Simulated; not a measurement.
# F_i (6-fold void) in K2TiF6 (P-3m1), charge 0, part 2 of 2

How does the lattice of K2TiF6 (P-3m1) respond to F_i (6-fold void) at charge 0, and which states lie at the filling edge? The model is a cell of 54 host atoms with 1 F put in.

Plane-wave PAW DFT, PBEsol; relaxation and single points of a defect supercell.

So far: Set-up; Relaxation, PBEsol.

## (2) Relaxation, PBEsol (continued)

Level of this step: plane-wave PAW DFT, PBEsol; relaxation of all atoms of a defect supercell.

Step by step (22 of 23):

```tsv
step	energy less that of the first step (eV)	largest force component (eV/Å)
1	0.0000	2.4842
2	-1.7210	0.8844
3	-2.2222	0.4952
4	-2.3828	0.3257
5	-2.4316	0.3257
6	-2.5299	0.4630
7	-2.6193	0.3206
8	-2.6747	0.3557
9	-2.7805	0.3947
10	-2.8867	0.1465
11	-2.9881	0.2039
13	-3.0521	0.7340
14	-3.0941	0.0975
15	-3.1194	0.0997
16	-3.1320	0.1918
17	-3.1393	0.1371
18	-3.1444	0.0977
19	-3.1471	0.0080
20	-3.1471	0.0081
21	-3.1473	0.0256
22	-3.1474	0.0133
23	-3.1474	0.0133
```

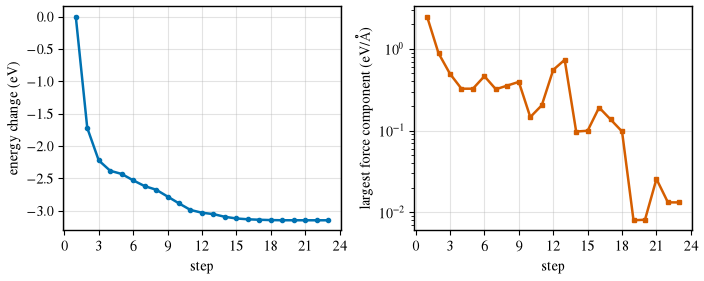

Energy and largest force along the relaxation.

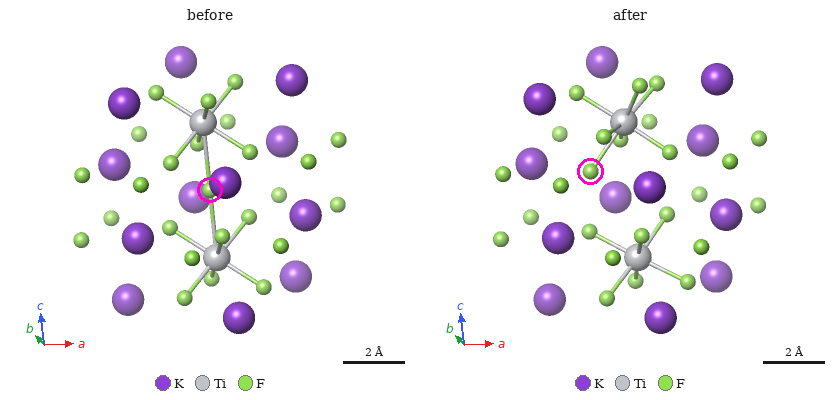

Before and after: the atoms that start within 5 Å of the centre. F55, which moves most, is ringed if it is among them.

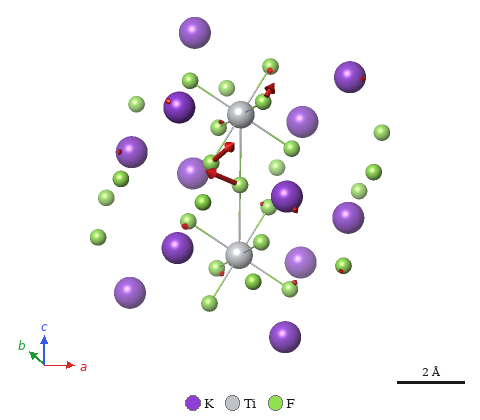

Displacements in the relaxation from the typed sites near the centre, scaled, the mean shift taken out; the longest in the cell stands for 1.56 Å.

The atoms that moved most (Å, from the sites as typed, ahead of the random displacement, the mean shift of all atoms taken out):

```tsv
atom	dx	dy	dz	length
F55	-0.466	-1.251	0.815	1.564
F18	0.972	-0.156	0.987	1.394
F52	-0.020	0.535	0.358	0.644
K1	0.160	0.005	-0.190	0.249
F24	-0.135	0.046	-0.202	0.247
K33	-0.081	-0.132	0.111	0.191
F37	0.029	0.136	0.110	0.178
F46	-0.071	0.083	-0.136	0.175
```

The largest force component ends at 0.0133 eV/Å, within the tolerance of 0.02 eV/Å. The energy fell by 3.15 eV, counted from the randomly displaced start.

Neighbours of F55 at the end:

```tsv
atom	distance (Å)
Ti34	1.980
F18	2.090
F13	2.389
F24	2.558
K3	2.573
F51	2.669
F10	2.720
K6	2.739
F25	2.794
```

## (3) Single point on the relaxed structure

The relaxed structure is kept and the sampling changed to a 2×2×2 shifted mesh. This run also reports how far each state near the gap is spread, and the spin density at the nuclei.

The sampling is now a 2×2×2 shifted mesh.

The input, q0_M1.point/input.yaml:

```yaml
crystal:
  checkpoint: "../q0_M1.relax.run"
  host: checkpoint
basis:
  ecutwfc: 420
  xc_grid: 2
hamiltonian:
  xc: pbesol
kpoints:
  mp_grid: { grid: [2, 2, 2], shift: [0.5, 0.5, 0.5] }
magnetization:
  spin_polarized: true
  initial_magnetization: 1
  spin_locking: { lock_magnetization: hard }
scf:
  occupations: { method: fermi_dirac, width: 0.01 }
  max_iter: 100
output:
  forces: true
  eigenvalues: true
  charged_corrections:
    epsilon: [2.35, 2.35, 2.3]
    static_epsilon: [9.46, 9.46, 10.69]
    defect_position: [0.0, 1.0, 0.25]
  eigenstates: { localisation: true }
  populations: true
  efg: {}
checkpoint:
  read: "../q0_M1.relax.run"
  write: "../q0_M1.point.run"
  compress: false
  write_wavefunctions: false
  write_every: 100000
```

On the command line:

```bash
dft run input.yaml --threads 4 --pin off --max-ram 7536MiB --backend cpu --events-out ev --progress --plain --runs-dir out
```

Numbers of over 12 decimals in the logs are rounded to 6 here.

Log:

```text
[...]
crystal.checkpoint: the structure is that of <dir>, a `relax` run, at its step 23: its result, under pbesol at a charge of 0 e; 55 atoms read, 0 with a starting moment; crystal.structure_sha256 for this input is
[...]
Crystal: 55 atoms, lattice volume = 785.695 Å³
Basis set: ecut = 420 eV, 15427 PW (Γ), exchange–correlation on 144×144×128 points (8 copies of the dense FFT grid, shifted against one another)
Bands: 275, of which v1, the nominal top of the filled ones, is band 220 counted from 1 (219 counted from 0)
Symmetry: 1 space group operations
[...]
k-points: 4 of 8 (time reversal used)
[...]
Starting moments: Σ|m| = 1 μB on 55 of 55 sites; this step starts from the density that it was given
[...]
SCF iter   5: F=-62724.539034 eV  HF=-62724.539034 eV  |F-HF|=4.51e-9  |Δ(HF+E_count)|=   3.09e-8  Δρ=1.14e-6 (↑1.14e-6 ↓8.63e-7)  dr2=2.72e-8  dr2_m=1.64e-9  M=1.000 μB ∫|m|=1.131 μB  ethr=2.28e-11  ⟨swp⟩=5.5  Hψ=7182  notcnv=0
SCF 1 converged in 5 iterations: F = -62724.539034 eV  dr2 = 2.72e-8
[...]
SCF converged after 5 iterations
Magnetization: 1.0000 μB (220.0000 up, 219.0000 down)
Absolute magnetization: 1.1321 μB (∫|ρ↑−ρ↓|, with the PAW one-centre terms)
[...]
Per-site moments (μB) at R_I (Å): [(-0.000349968, 1.052020), (-3.63652272984196e-5, 1.149161), (0.000284099, 1.061508), [... 52 left out ...]
Free energy (F): -62724.539034 eV
[...]
Internal energy: -62724.539034 eV  (E = F + TS)
E sigma→0 (E₀):  -62724.539034 eV
Fermi energy:    2.426755 (↑ 4.352413, ↓ 2.398123) eV
[...]
--- Forces (eV/Å), atoms counted from 1 ---
  atom   1  K     -0.00345744     0.00213270     0.00032758
  atom   2  K     -0.00191690    -0.00216092     0.00134147
  [... 2 atoms left out ...]
  atom   5  K     -0.00020091    -0.00101968    -0.00067993
  [... 1 atom left out ...]
  atom   7  Ti    -0.00442533     0.00247669    -0.00161054
  [... 2 atoms left out ...]
  atom  10  F      0.00704916     0.00539372    -0.00338190
  [... 2 atoms left out ...]
  atom  13  F      0.00037003     0.00075942     0.00382552
  [... 4 atoms left out ...]
  atom  18  F      0.00272211    -0.00223056    -0.00043300
  atom  19  F      0.00096713     0.00284520     0.00392713
  [... 4 atoms left out ...]
  atom  24  F      0.00107540    -0.00085935    -0.00044461
  atom  25  F      0.00381724    -0.00313749     0.00164712
  [... 8 atoms left out ...]
  atom  34  Ti     0.00548096    -0.00579635    -0.00999191
  [... 20 atoms left out ...]
  atom  55  F     -0.00357569    -0.00476976    -0.00615558
  max |Σ_I F_I| component: 1.97e-5 eV/Å
--- PAW observables at the nuclei: V_zz in 10²¹ V/m², potentials from the cell's mean, atoms counted from 1 ---
  [... 8 lines on atoms farther from the defect left out ...]
  atom   5  K  V_zz =    -0.388585   η = 0.4225   by run symmetry: allowed
            electrostatic potential = -2064.798397 V   contact ρ = 34664.647185 e/Å³   contact ρ_s (e/Å³): all electrons +0.000226, valence +0.000252
  [... 2 lines on atoms farther from the defect left out ...]
  atom   7  Ti V_zz =    +1.954636   η = 0.1916   by run symmetry: allowed
[...]
atom  10  F  V_zz =    +3.959266   η = 0.3300   by run symmetry: allowed
[...]
atom  13  F  V_zz =    +5.701699   η = 0.1309   by run symmetry: allowed
[...]
atom  18  F  V_zz =   +13.142128   η = 0.6390   by run symmetry: allowed
[...]
atom  19  F  V_zz =    +4.207286   η = 0.3068   by run symmetry: allowed
[...]
atom  24  F  V_zz =    +3.759497   η = 0.2076   by run symmetry: allowed
[...]
atom  25  F  V_zz =    +4.121001   η = 0.3333   by run symmetry: allowed
[...]
atom  34  Ti V_zz =    -1.987937   η = 0.8643   by run symmetry: allowed
[...]
atom  55  F  V_zz =    -9.136170   η = 0.8538   by run symmetry: allowed
[...]
--- Band table (eV; the first three rows and the last of 8) ---
[...]
[... further k-points left out ...]
--- Löwdin populations: 55 sites ---
  site symbol       q [e]    m [muB]
     0      K      8.1789    -0.0008
     1      K      8.1776    -0.0002
  [... 2 atoms left out ...]
     4      K      8.1756    -0.0000
  [... 1 atom left out ...]
     6     Ti     10.4578    -0.0013
  [... 2 atoms left out ...]
     9      F      7.4788    -0.0008
  [... 2 atoms left out ...]
    12      F      7.4756     0.0481
  [... 4 atoms left out ...]
    17      F      7.3188     0.3696
    18      F      7.4970     0.0015
  [... 4 atoms left out ...]
    23      F      7.4849     0.0152
    24      F      7.4921     0.0002
  [... 8 atoms left out ...]
    33     Ti     10.4489    -0.0281
  [... 20 atoms left out ...]
    54      F      7.3848     0.2761
  spilling = 0.002949 (of n_electrons = 439.000000)
```

The job ended after 2 min (4 threads of Arm Neoverse V1, shared host; peak memory 4.3 GiB; 7.9 min of CPU time).

Reading the cycles: dr2 is the Hartree energy of the density residual (eV), the measure of convergence; HF is the Harris–Foulkes estimate of the energy, which meets the free energy F at convergence.

Under PBEsol at a 2×2×2 shifted mesh the largest force component on this structure is 0.01 eV/Å.

States next to the filling edge at the first k-point, on the run's own zero (eigenstates.tsv). The participation number counts the atoms that a state is spread over, of 55; bands count from 0.

```tsv
spin	band	energy (eV)	occupation	participation	largest share on	share
down	213	1.629	1.00	29.4	F26	0.07
down	214	1.658	1.00	28.5	F48	0.06
down	215	1.671	1.00	26.8	F15	0.06
down	216	1.696	1.00	14.0	F25	0.13
down	217	1.851	1.00	4.5	F13	0.33
down	218	1.942	1.00	6.2	F52	0.27
down	219	2.854	0.00	3.9	F18	0.35
down	220	6.707	0.00	3.0	Ti34	0.56
down	221	6.714	0.00	4.7	Ti34	0.42
down	222	6.720	0.00	5.4	Ti8	0.35
down	223	6.725	0.00	5.4	Ti8	0.35
up	214	1.627	1.00	25.6	F49	0.08
up	215	1.644	1.00	23.3	F24	0.10
up	216	1.658	1.00	29.3	F37	0.08
up	217	1.673	1.00	25.4	F45	0.07
up	218	1.705	1.00	15.4	F13	0.11
up	219	2.000	1.00	6.1	F46	0.21
up	220	6.711	0.00	3.4	Ti34	0.52
up	221	6.717	0.00	6.2	Ti34	0.34
up	222	6.720	0.00	6.1	Ti8	0.32
up	223	6.725	0.00	6.2	Ti8	0.32
up	224	6.740	0.00	5.6	Ti9	0.29
```

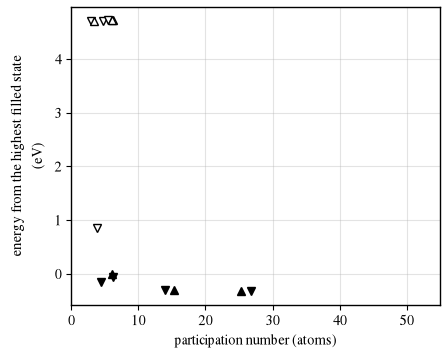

States next to the filling edge at the first k-point: energy against spread. Filled marks are occupied, open marks empty; triangles up and down are the spins.

Under PBEsol at the first k-point of a 2×2×2 shifted mesh, the highest filled state is spin up, spread over 6 of 55 atoms, and the lowest empty one, 0.85 eV above it, is spin down, spread over 4 of 55 atoms.

Löwdin populations of the atoms near the centre, and their excess over far atoms of the same element, which can also hold differences between inequivalent host sites (the log counts sites from 0):

```tsv
atom	distance from the centre (Å)	electrons	excess
F55	1.57	7.385	-0.109
F19	1.96	7.497	0.003
F10	1.97	7.479	-0.015
F25	2.00	7.492	-0.002
F13	2.11	7.476	-0.018
F24	2.21	7.485	-0.009
Ti34	2.28	10.449	-0.010
Ti7	2.36	10.458	-0.001
```

The largest moments in the atoms' spheres: F18 0.35, F55 0.26, F52 0.25, F13 0.05, F46 0.04, F24 0.01 μB.

Contact couplings A = (2/3) μ0 ge μB gN μN ρs / (2S h), for each element's most abundant magnetic isotope:

```tsv
atom	isotope	distance from the centre (Å)	contact spin density (e/Å³)	A (MHz)
F55	19F	1.57	0.0997	62.1
F52	19F	3.96	0.0959	59.8
F18	19F	3.00	0.0633	39.4
F24	19F	2.21	0.0186	11.6
F37	19F	3.64	0.0166	10.3
F13	19F	2.11	0.00796	5.0
F46	19F	3.62	0.00680	4.2
Ti34	47Ti	2.28	-0.102	3.8
F51	19F	3.66	-0.00564	-3.5
F10	19F	1.97	-0.00561	-3.5
```

## (4) A twin run

The same structure is run with another model, to see what that does to the forces and levels; the change is named below.

The input, q0_M1.try0/input.yaml:

```yaml
crystal:
  lattice:
    - [8.56710139, 4.94621829, 0.0]
    - [-8.56710139, 4.94621829, 0.0]
    - [0.0, 0.0, 9.27079575]
  atoms:
    - { symbol: K, position: [0.00959478, 0.65718216, 0.32973316] }
    - { symbol: K, position: [0.33315491, 0.33440222, 0.34781638] }
[... 1 atom line left out ...]
    - { symbol: K, position: [-0.00022837, 0.33071805, 0.1457008] }
    - { symbol: K, position: [0.33261078, 0.00352427, 0.14616581] }
[... 1 atom line left out ...]
    - { symbol: Ti, position: [0.00176334, 0.00338972, -0.00462448] }
[... 2 atom lines left out ...]
    - { symbol: F, position: [0.15191681, -0.00769679, 0.38302821] }
[... 2 atom lines left out ...]
    - { symbol: F, position: [0.01026909, 0.17039212, 0.39362194] }
[... 4 atom lines left out ...]
    - { symbol: F, position: [0.88368654, 0.76987265, 0.49408837] }
    - { symbol: F, position: [0.14811262, 0.1595623, 0.11685568] }
[... 4 atom lines left out ...]
    - { symbol: F, position: [0.83950612, 0.01191732, 0.09120788] }
    - { symbol: F, position: [-0.00426734, 0.84459647, 0.10944248] }
[... 8 atom lines left out ...]
    - { symbol: Ti, position: [0.00011412, -0.00043328, 0.49569347] }
[... 20 atom lines left out ...]
    - { symbol: F, position: [-0.15391228, -0.09983673, 0.33824096] }
  host:
    repeats: [1, 1, 2]
    atoms:
      - { symbol: K, position: [0.0, 0.66666667, 0.69981213] }
      - { symbol: K, position: [0.33333333, 0.33333333, 0.69981213] }
      # ... 25 more atoms of the perfect host
basis:
  ecutwfc: 420
  xc_grid: 2
hamiltonian:
  xc: pbesol
  hubbard: { sites: [{ species: Ti, l: d, u_eff: 3.0 }], double_counting: fll }
kpoints:
  mp_grid: { grid: [1, 1, 1], shift: [0.25, 0.25, 0.25] }
magnetization:
  spin_polarized: true
  initial_magnetization: 1
  spin_locking: { lock_magnetization: hard }
scf:
  occupations: { method: fixed }
  convergence: { dr2_threshold: 1.0e-06 }
  n_extra_bands: 16
  max_iter: 100
output:
  forces: true
  eigenvalues: true
  charged_corrections:
    epsilon: [2.35, 2.35, 2.3]
    static_epsilon: [9.46, 9.46, 10.69]
    defect_position: [0.0, 1.0, 0.25]
```

Log:

```text
[...]
Warning: the band count 236 (scf.n_extra_bands) hosts the net moment |M| = 1.0000 μB (N_el = 439) but caps the reachable moment at 2·n_bands − N_el = 33.0000 μB, below the 275 bands that the automatic rule leaves for it — a moment growing past the seed, or [...]
Warning: scf.convergence.dr2_threshold = 1e-6 eV is looser than this run's default, which is 1e-7 eV or tighter. The error in the forces grows as the threshold's square root, so leave the key out unless less accurate forces are enough
K: projections on atomic orbitals take those of the free atom [Ne] 3s2 3p6 4s1, of charge +0.00 (hamiltonian.pseudopotentials.projection_atoms); the dataset's partial waves leave at most 2.3e-7 of an orbital's norm unspanned inside its sphere
Ti: projections on atomic orbitals take those of the free atom [Ne] 3s2 3p6 3d2 4s2, of charge +0.00 (hamiltonian.pseudopotentials.projection_atoms); the dataset's partial waves leave at most 4.1e-7 of an orbital's norm unspanned inside its sphere
F: projections on atomic orbitals take those of the free atom [He] 2s2 2p5, of charge +0.00 (hamiltonian.pseudopotentials.projection_atoms); the dataset's partial waves leave at most 1.6e-8 of an orbital's norm unspanned inside its sphere
[...]
Crystal: 55 atoms, lattice volume = 785.695 Å³
Basis set: ecut = 420 eV, 15427 PW (Γ), exchange–correlation on 144×144×128 points (8 copies of the dense FFT grid, shifted against one another)
Bands: 236, of which v1, the nominal top of the filled ones, is band 220 counted from 1 (219 counted from 0)
Symmetry: 1 space group operations
[...]
k-points: 1
[...]
Starting moments: Σ|m| = 1 μB on 55 of 55 sites
[...]
SCF iter   1: F=—  HF=-62747.511009 eV  |F-HF|=—  |Δ(HF+E_count)|=         —  Δρ=7.39e-2 (↑7.39e-2 ↓6.98e-2)  dr2=1.66e2  dr2_m=2.93e-1  M=1.000 μB ∫|m|=1.051 μB  β_m=0.30  ethr=3.10e-3  ⟨swp⟩=4.0  Hψ=1828  notcnv=0  defer=12
[...]
SCF iter  17: F=-62709.875593 eV  HF=-62709.875593 eV  |F-HF|=9.03e-8  |Δ(HF+E_count)|=   4.22e-8  Δρ=3.67e-6 (↑2.42e-6 ↓3.67e-6)  dr2=2.47e-7  dr2_m=9.71e-9  M=1.000 μB ∫|m|=1.133 μB  ethr=2.28e-10  ⟨swp⟩=9.5  Hψ=2026  notcnv=0
SCF 1 converged in 17 iterations: F = -62709.875593 eV  dr2 = 2.47e-7
[...]
SCF converged after 17 iterations
Stability checked in part: among states of this total moment the steps that led to this state did not find it unstable. No probe was made; neither looks for a lower state of another moment (fixed_total_moment; see scf.lower_state_search)
Magnetization: 1.0000 μB (220.0000 up, 219.0000 down)
Absolute magnetization: 1.1341 μB (∫|ρ↑−ρ↓|, with the PAW one-centre terms)
[...]
Per-site moments (μB) at R_I (Å): [(-0.000351926, 1.052020), (-4.286534424928699e-5, 1.149161), (0.000278423, 1.061508), [... 52 left out ...]
Free energy (F): -62709.875593 eV
[...]
Internal energy: -62709.875593 eV  (E = F + TS)
E sigma→0 (E₀):  -62709.875593 eV
Fermi energy:    2.052527 (↑ 2.052527, ↓ 1.990008) eV
[...]
--- Forces (eV/Å), atoms counted from 1 ---
  atom   1  K     -0.00457120     0.00183857    -0.01187241
  atom   2  K     -0.00134931    -0.00151496    -0.01106588
  [... 2 atoms left out ...]
  atom   5  K     -0.00054194    -0.00142419     0.00938756
  [... 1 atom left out ...]
  atom   7  Ti    -0.00133413    -0.00197397    -0.00171114
  [... 2 atoms left out ...]
  atom  10  F      0.11533256     0.06953614    -0.07591634
  [... 2 atoms left out ...]
  atom  13  F     -0.08809689     0.05540407    -0.05039091
  [... 4 atoms left out ...]
  atom  18  F      0.05069062    -0.08729585    -0.00150529
  atom  19  F     -0.00527662     0.11100493     0.06961131
  [... 4 atoms left out ...]
  atom  24  F     -0.10663858    -0.05449682     0.04708359
  atom  25  F      0.10241759    -0.06374968     0.06716440
  [... 8 atoms left out ...]
  atom  34  Ti     0.02110191    -0.03183873    -0.00853655
  [... 20 atoms left out ...]
  atom  55  F     -0.02980361    -0.05521884    -0.06399424
  max |Σ_I F_I| component: 5.65e-5 eV/Å
--- Band table (eV) ---
[...]
Occupation matrices written to <dir>
```

Wall time 46 s (4 threads); peak memory 2.2 GiB; 3 min of CPU time.

The change under test: scf.convergence.dr2_threshold = 1e-06, scf.n_extra_bands = 16 and hamiltonian.hubbard. Keys that steer the run, such as step limits, occupations and the start, can differ too, as the input shows.

With another functional, other potentials or another cell content the total energies don't compare. The largest force component is 0.120 eV/Å, against 0.013 at the end of the first run.

From the caveats of place-levels on the PBEsol run of this state at a 2×2×2 shifted mesh, each cut to its opening words:

- charge 0 (1 μB): its alignment with the host at atomic sites is doubtful: a part of the defect, F at [0.8837, 0.7699, 0.4941], stands 3.00 Å off the defect's place or the [...]
- charge 0 (1 μB): its alignment with the host at atomic sites is doubtful: the cell is too small to show whether the defect's potential has decayed: take a larger one
- charge 0 (1 μB): its displacements don't fall off away from the defect: farther atoms stand 0.031 Å off the host's places
- charge 0 (1 μB): flagged: stability check not made

## (5) Outcome

| Property | Result |
| --- | --- |
| charge | 0 |
| total moment | 1.00 μB, locked in the input |
| energy gained in the first finished relaxation of this state as set up | 3.15 eV, from the start as set up |
| largest displacement from the places given at the start | 1.56 Å |
| neighbours of F55 | Ti 1.98, F 2.09, F 2.39, F 2.56, K 2.57, F 2.67, F 2.72 Å |
| highest filled state at the first k-point | spin up, spread over 6 of 55 atoms |
| lowest empty state at the first k-point | 0.85 eV above it, spin down, spread over 4 of 55 atoms |
| largest moment in an atom's sphere | 0.35 μB on F18 |
| largest contact hyperfine coupling | 62 MHz (19F, F55) |

In words: At charge 0 the cell relaxes by 3.15 eV from its start (a figure that depends in part on that start) in its first finished relaxation; after the last one (PBEsol) atoms stand up to 1.56 Å from the places given at the start; at the first k-point the highest filled state is spread over 6 of 55 atoms and the lowest empty one lies 0.85 eV above it. place-levels (PBEsol) holds charge 0 at 1 μB, and puts (+1/0) at 0.75 eV and (0/−1) at 1.66 eV above the valence top, with a gap of 5.01 eV. The energy fell by 3.147 eV from the randomly displaced start; against the sites as typed, F55 ends farthest off, by 1.56 Å, once the mean shift is taken out. F55 ends 1.57 Å from where it was put, so the defect's name tells the start alone. Limits: PBEsol makes the gap too small and tends to spread out bound carriers.

[Logs are printed without paths, hosts, clocks, repeated set-up lines and the standing remarks that a program may print on its own settings, such as how far it seeks lower states.]

[Hosts, paths, dates, database ids (printed as entryN), source tags and the programs' standing remarks are cut or masked in the printed files.]

[A defect's name tells the site on which it was built; relaxed atoms can leave that site.]

[For some hosts the program warned that the k-mesh of the response run may be too coarse for force constants and the static dielectric constant; such warnings are not shown here.]
